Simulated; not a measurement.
**SnAs: clusters**

This session works out what cutting a small cluster costs and what it does to the gap, starting from SnAs.

The COD entry's cell or inner coordinates are ideal or old and differ from later refinements, so a difference from it is no clean test against experiment.

Method: DFT PBE, scalar-relativistic, plane waves, PAW.

3 further runs of the same task are left out: 1 that didn't finish, 2 set aside as unsound or not needed.

### Step 1. The system as given

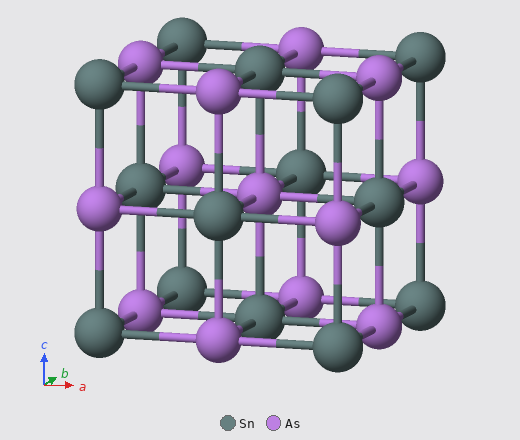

Start, viewed slightly off an axis; tin teal, arsenic purple. Atoms on the faces are drawn again on the opposite ones. The cell drawn here is the conventional one.

As a file:

```cif
data_structure
_symmetry_space_group_name_H-M 'Fm-3m'
_symmetry_Int_Tables_number 225
_cell_length_a 5.8025
_cell_length_b 5.8025
_cell_length_c 5.8025
_cell_angle_alpha 90.000
_cell_angle_beta 90.000
_cell_angle_gamma 90.000
_cell_volume 195.36
loop_
_atom_site_label
_atom_site_type_symbol
_atom_site_symmetry_multiplicity
_atom_site_Wyckoff_symbol
_atom_site_fract_x
_atom_site_fract_y
_atom_site_fract_z
_atom_site_occupancy
Sn1 Sn 4 a 0.00000 0.00000 0.00000 1
As1 As 4 b 0.50000 0.00000 0.00000 1
```

It is the result of an earlier relaxation at this level (volume 24.42 Å³/atom; gap on the mesh: none (metal)).

### Step 2. The cluster of 8 host atoms, cut as a sphere about cell point 1/4, shaken

The cluster is cut from the relaxed crystal and set in a periodic box with vacuum round it. Its excess energy counts from the bulk, -5440.2377 eV an atom.

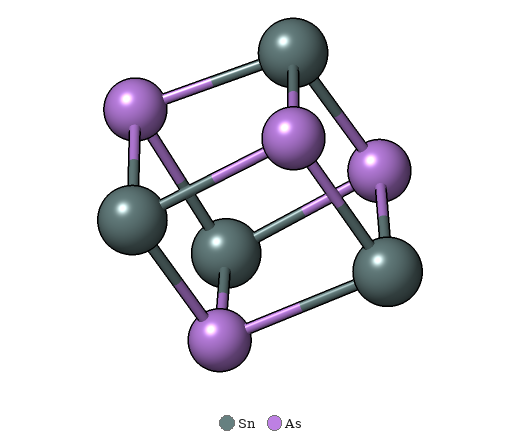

The starting cell, seen from a chosen angle (tin teal, arsenic purple). The box is not drawn.

### Step 3. Relaxing it

Contents of input.yaml:

```yaml
crystal:
  lattice:
    - [11.4, 0.0, 0.0]
    - [0.0, 11.7, 0.0]
    - [0.0, 0.0, 12.0]
  atoms:
    - { symbol: Sn, position: [0.3767666883, 0.3648469914, 0.3803246074] }
    - { symbol: As, position: [0.6299119621, 0.3752680744, 0.363138358] }
    - { symbol: Sn, position: [0.3703955469, 0.6379423626, 0.6202113853] }
    - { symbol: As, position: [0.6381554587, 0.6215821308, 0.6176653778] }
    - { symbol: Sn, position: [0.6159129272, 0.3716979893, 0.6228268993] }
    - { symbol: As, position: [0.3809442968, 0.3705547919, 0.6135276995] }
    - { symbol: Sn, position: [0.6409381814, 0.612904717, 0.3920725263] }
    - { symbol: As, position: [0.3879343501, 0.6276558817, 0.3751549695] }
basis:
  ecutwfc: 420
kpoints:
  mp_grid: { grid: [1, 1, 1] }
hamiltonian:
  xc: pbe
scf:
  occupations: { method: gaussian, width: 0.05 }
output:
  forces: true
  eigenvalues: true
  populations: true
  write_density: true
  write_potential: true
  elf: true
  volumetric_format: npy
relax:
  adjacent_minimum: "off"
  f_tol: 0.03
  max_steps: 40
```

Started as:

```sh
dft run input.yaml --threads 4 --pin off --max-ram 11264MiB --backend cpu --events-out ev --progress --plain --runs-dir out
```

The log of the run:

```text
Warning: RAYON_NUM_THREADS=4 ignored (pool sized by the plan → 4); use --threads N
Engine: dft, x86_64-unknown-linux-gnu
Pseudopotentials: kind: paw
Pseudopotential: Sn, paw, valence charge 14, recommended cutoff 420 eV (normal), Sn.paw
Pseudopotential: As, paw, valence charge 15, recommended cutoff 420 eV (normal), As.paw
Functional definition: PBE
  parameter kappa = 0.804
  parameter beta = 0.06672455060314922
  exchange = pbe_x(kappa = kappa, mu = beta*pi^2/3)
  correlation = pbe_c(beta = beta)
Crystal: 8 atoms, lattice volume = 1600.560 Å³
Basis set: ecut = 420 eV, 31257 PW (Γ), exchange–correlation on 160×160×162 points (8 copies of the dense FFT grid, shifted against one another)
Bands: 70, of which v1, the nominal top of the filled ones, is band 58 counted from 1 (57 counted from 0)
Symmetry: 1 space group operations
Space group: P1 (ITA 1), of the structure as read, at distance tolerance 1.2e-4 Å
k-points: 1
Non-local potential: Sn, projectors of the file, l = 0: 2, l = 1: 2, l = 2: 2, l = 3: 2
Non-local potential: As, projectors of the file, l = 0: 2, l = 1: 2, l = 2: 3, l = 3: 1
PAW form: soft (Blöchl's): semilocal exchange-correlation on the pseudo side does not see the compensation charge
PAW one-centre angular grid: Sn, 590 points (default); XC on 64 Gauss nodes
PAW one-centre angular grid: As, 590 points (default); XC on 64 Gauss nodes
Initial density: superposition of atomic densities (neutral atoms: chi_scale 0, normalization atom), corrected by the library's trained network
Initial wavefunctions: pseudopotential atomic-orbital guess
Functional: x = pbe(κ = 0.804, μ = 0.2195149727645171), c = pbe(β = 0.06672455060314922)
SCF iter   1: F=—  HF=-43516.460218 eV  |F-HF|=—  |Δ(HF+E_count)|=         —  Δρ=3.23e-3  dr2=2.79e-1  ethr=1.77e-3  ⟨swp⟩=6.0  Hψ=263  notcnv=0
preconditioner: auto → LDOS  [insulator: Δε(μ)=0.160 eV  Ē_g=6.547 eV  σ=0.050 eV  W_gap=0.98  n_scr=154 (ndim 8)  ℏωp=5.6 eV  f_vac=0.762  D(μ)=3.50/eV (n_scr^D=6)  ε∞_Penn≈1.7  β→1.0]
SCF iter   2: F=—  HF=-43516.476486 eV  |F-HF|=—  |Δ(HF+E_count)|=   1.63e-2  Δρ=4.83e-3  dr2=5.65e-1  ethr=2.41e-4  ⟨swp⟩=3.0  Hψ=116  notcnv=0  defer=3
SCF iter   3: F=—  HF=-43516.413743 eV  |F-HF|=—  |Δ(HF+E_count)|=   6.27e-2  Δρ=3.89e-4  dr2=3.28e-3  ethr=2.41e-4  ⟨swp⟩=2.0  Hψ=75  notcnv=0  defer=3
SCF iter   4: F=—  HF=-43516.415810 eV  |F-HF|=—  |Δ(HF+E_count)|=   2.07e-3  Δρ=1.77e-4  dr2=9.03e-4  ethr=2.83e-6  ⟨swp⟩=2.0  Hψ=109  notcnv=0  defer=3
SCF iter   5: F=—  HF=-43516.416102 eV  |F-HF|=—  |Δ(HF+E_count)|=   2.93e-4  Δρ=1.08e-4  dr2=3.39e-4  ethr=7.79e-7  ⟨swp⟩=2.0  Hψ=102  notcnv=0  defer=3
SCF iter   6: F=—  HF=-43516.416155 eV  |F-HF|=—  |Δ(HF+E_count)|=   5.30e-5  Δρ=5.20e-5  dr2=7.73e-5  ethr=2.92e-7  ⟨swp⟩=2.0  Hψ=75  notcnv=0  defer=3
SCF iter   7: F=—  HF=-43516.416159 eV  |F-HF|=—  |Δ(HF+E_count)|=   3.27e-6  Δρ=2.61e-5  dr2=2.52e-5  ethr=1.94e-8  ⟨swp⟩=23.0  Hψ=713  notcnv=0
SCF iter   8: F=-43516.416154 eV  HF=-43516.416160 eV  |F-HF|=5.45e-6  |Δ(HF+E_count)|=   1.07e-6  Δρ=1.30e-5  dr2=8.19e-6  ethr=1.94e-8  ⟨swp⟩=15.0  Hψ=568  notcnv=0
SCF 1 converged in 8 iterations: F = -43516.416154 eV  dr2 = 8.19e-6
relax step   1: F+E_penalty+E_count = -43516.41615429 eV  Δ(F+E_penalty+E_count) = +0.000e0 eV  max|allowed force component| = 1.593e0 eV/Å  Δτ_max = 0.0000 Å  (8 SCF iters, dr2 threshold 2.25e-5 eV, accepted)
Initial density: handed on by an earlier stage of this run
Initial wavefunctions: those handed on with the density
iter 1 solved again at ethr=2.29e-4 eV; its pass at ethr=3.10e-3 eV (dr2=2.65e-1 eV) is discarded
SCF iter   1: F=—  HF=-43517.686626 eV  |F-HF|=—  |Δ(HF+E_count)|=         —  Δρ=2.75e-3  dr2=2.69e-1  ethr=2.29e-4  ⟨swp⟩=2.0  Hψ=257  notcnv=0  defer=3
preconditioner: auto → Resta (q_TF=auto, 1.762 Å⁻¹)  ε∞=1.6  [insulator: Δε(μ)=0.206 eV  Ē_g=6.938 eV  σ=0.050 eV  W_gap=1.00  n_scr=154 (ndim 8)  ℏωp=5.6 eV  f_vac=0.771  D(μ)=0.64/eV (n_scr^D=0)  ε∞_Penn≈1.6  vacuum switching on, ρ_ref=3.5e-3 e/Å³]
SCF iter   2: F=—  HF=-43517.699192 eV  |F-HF|=—  |Δ(HF+E_count)|=   1.26e-2  Δρ=2.74e-3  dr2=5.95e-1  ethr=2.29e-4  ⟨swp⟩=4.0  Hψ=103  notcnv=0  defer=3
preconditioner: auto → LDOS  [insulator: Δε(μ)=0.090 eV  Ē_g=6.933 eV  σ=0.050 eV  W_gap=0.80  n_scr=154 (ndim 8)  ℏωp=5.6 eV  f_vac=0.771  D(μ)=19.94/eV (n_scr^D=84)  ε∞_Penn≈1.6  β→1.0]
SCF iter   3: F=—  HF=-43517.642780 eV  |F-HF|=—  |Δ(HF+E_count)|=   5.64e-2  Δρ=8.87e-4  dr2=2.29e-2  ethr=2.29e-4  ⟨swp⟩=3.0  Hψ=87  notcnv=0  defer=3
SCF iter   4: F=—  HF=-43517.641034 eV  |F-HF|=—  |Δ(HF+E_count)|=   1.75e-3  Δρ=4.24e-4  dr2=5.68e-3  ethr=1.97e-5  ⟨swp⟩=2.0  Hψ=89  notcnv=0  defer=3
SCF iter   5: F=—  HF=-43517.640746 eV  |F-HF|=—  |Δ(HF+E_count)|=   2.88e-4  Δρ=2.04e-4  dr2=2.08e-3  ethr=4.89e-6  ⟨swp⟩=3.0  Hψ=105  notcnv=0  defer=3
SCF iter   6: F=—  HF=-43517.640593 eV  |F-HF|=—  |Δ(HF+E_count)|=   1.53e-4  Δρ=1.17e-4  dr2=5.86e-4  ethr=1.79e-6  ⟨swp⟩=2.0  Hψ=74  notcnv=0  defer=3
SCF iter   7: F=—  HF=-43517.640497 eV  |F-HF|=—  |Δ(HF+E_count)|=   9.62e-5  Δρ=6.22e-5  dr2=1.73e-4  ethr=5.05e-7  ⟨swp⟩=3.0  Hψ=105  notcnv=0  defer=3
SCF iter   8: F=-43517.640469 eV  HF=-43517.640484 eV  |F-HF|=1.57e-5  |Δ(HF+E_count)|=   1.25e-5  Δρ=2.30e-5  dr2=2.35e-5  ethr=8.62e-8  ⟨swp⟩=21.0  Hψ=656  notcnv=0
SCF 2 converged in 8 iterations: F = -43517.640469 eV  dr2 = 2.35e-5
relax step   2: F+E_penalty+E_count = -43517.64046872 eV  Δ(F+E_penalty+E_count) = -1.224e0 eV  max|allowed force component| = 1.348e0 eV/Å  Δτ_max = 0.1950 Å  (8 SCF iters, dr2 threshold 1.00e-4 eV, accepted)
SCF iter   1: F=—  HF=-43518.275729 eV  |F-HF|=—  |Δ(HF+E_count)|=         —  Δρ=2.54e-3  dr2=2.19e-1  ethr=1.73e-3  ⟨swp⟩=5.0  Hψ=169  notcnv=0  defer=1
preconditioner: auto → Resta (q_TF=auto, 1.762 Å⁻¹)  ε∞=1.6  [insulator: Δε(μ)=0.271 eV  Ē_g=7.213 eV  σ=0.050 eV  W_gap=1.00  n_scr=154 (ndim 8)  ℏωp=5.6 eV  f_vac=0.779  D(μ)=0.03/eV (n_scr^D=0)  ε∞_Penn≈1.6  vacuum switching on, ρ_ref=3.8e-3 e/Å³]
SCF iter   2: F=—  HF=-43518.281410 eV  |F-HF|=—  |Δ(HF+E_count)|=   5.68e-3  Δρ=2.13e-3  dr2=3.87e-1  ethr=1.88e-4  ⟨swp⟩=3.0  Hψ=111  notcnv=0  defer=4
preconditioner: auto → LDOS  [insulator: Δε(μ)=0.124 eV  Ē_g=6.771 eV  σ=0.050 eV  W_gap=0.92  n_scr=154 (ndim 8)  ℏωp=5.4 eV  f_vac=0.779  D(μ)=9.65/eV (n_scr^D=26)  ε∞_Penn≈1.6  β→1.0]
SCF iter   3: F=—  HF=-43518.235694 eV  |F-HF|=—  |Δ(HF+E_count)|=   4.57e-2  Δρ=6.29e-4  dr2=9.28e-3  ethr=1.88e-4  ⟨swp⟩=3.0  Hψ=83  notcnv=0  defer=4
SCF iter   4: F=—  HF=-43518.237576 eV  |F-HF|=—  |Δ(HF+E_count)|=   1.88e-3  Δρ=4.57e-4  dr2=1.67e-2  ethr=8.00e-6  ⟨swp⟩=2.0  Hψ=101  notcnv=0  defer=4
SCF iter   5: F=—  HF=-43518.235398 eV  |F-HF|=—  |Δ(HF+E_count)|=   2.18e-3  Δρ=1.68e-4  dr2=2.02e-3  ethr=8.00e-6  ⟨swp⟩=2.0  Hψ=80  notcnv=0  defer=4
SCF iter   6: F=—  HF=-43518.235211 eV  |F-HF|=—  |Δ(HF+E_count)|=   1.88e-4  Δρ=5.48e-5  dr2=1.76e-4  ethr=1.74e-6  ⟨swp⟩=2.0  Hψ=75  notcnv=0  defer=4
SCF iter   7: F=-43518.235205 eV  HF=-43518.235211 eV  |F-HF|=6.92e-6  |Δ(HF+E_count)|=   7.95e-7  Δρ=2.02e-5  dr2=1.81e-5  ethr=8.62e-8  ⟨swp⟩=20.0  Hψ=646  notcnv=0
SCF 3 converged in 7 iterations: F = -43518.235205 eV  dr2 = 1.81e-5
relax step   3: F+E_penalty+E_count = -43518.23520451 eV  Δ(F+E_penalty+E_count) = -5.947e-1 eV  max|allowed force component| = 5.235e-1 eV/Å  Δτ_max = 0.1950 Å  (7 SCF iters, dr2 threshold 1.00e-4 eV, accepted)
[... from here on, the SCF cycles and remarks between the steps are left out ...]
relax step   4: F+E_penalty+E_count = -43518.43084913 eV  Δ(F+E_penalty+E_count) = -1.956e-1 eV  max|allowed force component| = 3.380e-1 eV/Å  Δτ_max = 0.1977 Å  (7 SCF iters, dr2 threshold 4.13e-5 eV, accepted)
relax step   5: F+E_penalty+E_count = -43518.44582855 eV  Δ(F+E_penalty+E_count) = -1.498e-2 eV  max|allowed force component| = 3.755e-1 eV/Å  Δτ_max = 0.1117 Å  (7 SCF iters, dr2 threshold 1.72e-5 eV, accepted)
relax step   6: F+E_penalty+E_count = -43518.44392492 eV  Δ(F+E_penalty+E_count) = +1.904e-3 eV  max|allowed force component| = 2.148e-1 eV/Å  Δτ_max = 0.2000 Å  (8 SCF iters, dr2 threshold 5.88e-5 eV, rejected (line search))
relax step   7: F+E_penalty+E_count = -43518.48925377 eV  Δ(F+E_penalty+E_count) = -4.343e-2 eV  max|allowed force component| = 1.268e-1 eV/Å  Δτ_max = 0.0976 Å  (9 SCF iters, accepted)
```

[end of part 1 of 2]

Timing: of two of the runs behind this (inputs of 8 atoms; 1 unconverged or failed), the shorter lasted 4.3 s of wall time and the longer 54 s, on 4 threads of Intel Xeon Platinum 8559C (Emerald Rapids). The machines were shared, so the times are rough. The program was a development build.
